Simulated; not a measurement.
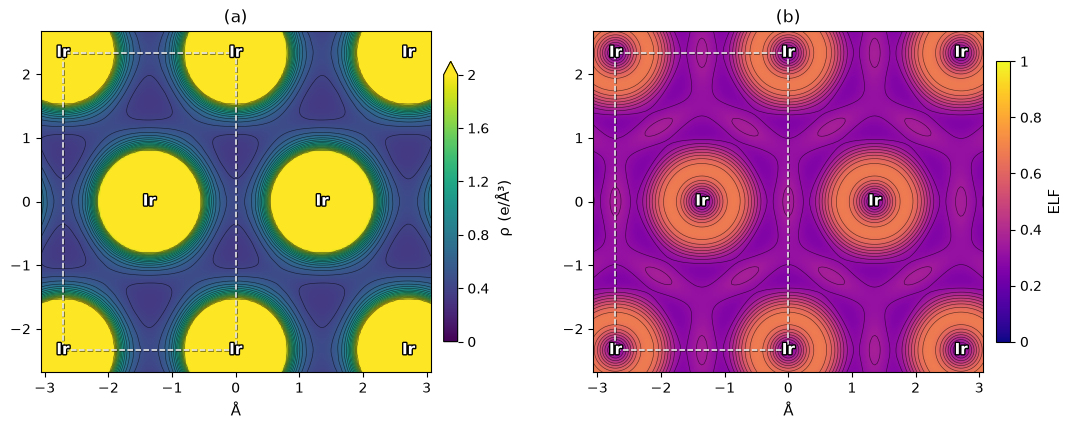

Ir. (a) valence pseudo-density; (b) ELF on the (101̄) plane of the conventional cell.

Space group I4/mmm; changed on purpose from its base cell (zz strain of -1 %, PAW files); computed without spin polarisation.

Method: DFT, PBEsol, PAW with the program's default frozen-core files, scalar-relativistic.

Core electrons are frozen (PAW), and the valence fields are smoothed inside the atomic spheres.

```xyz
2
Lattice="1.9197 -1.9197 0.0000 1.9197 1.9197 0.0000 0.0000 0.0000 3.8010" Properties=species:S:1:pos:R:3 pbc="T T T"
Ir    0.0000    0.0000    0.0000
Ir    1.9197    0.0000    1.9005
```

**Interpret the plot.**

- Atoms in the plane: Ir.
- Ir–Ir (2.70 Å): the density is about 0.46 e/Å³ at the midpoint; the ELF is about 0.35 at the midpoint.
- Between the atoms the lowest density in this plane is 0.34 e/Å³.
- The features right at Ir lie inside the PAW spheres, where the map follows smoothed inner orbitals and isn't to be read closely.

**Metal or insulator at this level of theory?**

It is gapless in this calculation (a metal or semimetal).

The run behind this took 6.3 s of wall time on one thread of Arm Neoverse V2, with a peak memory of 0.41 GiB. Launch command: `dft run input.yaml --threads 1 --pin off --max-ram 3072MiB --backend cpu --events-out ev --progress --plain --runs-dir out`. The host was shared with other jobs. The program was a development build.
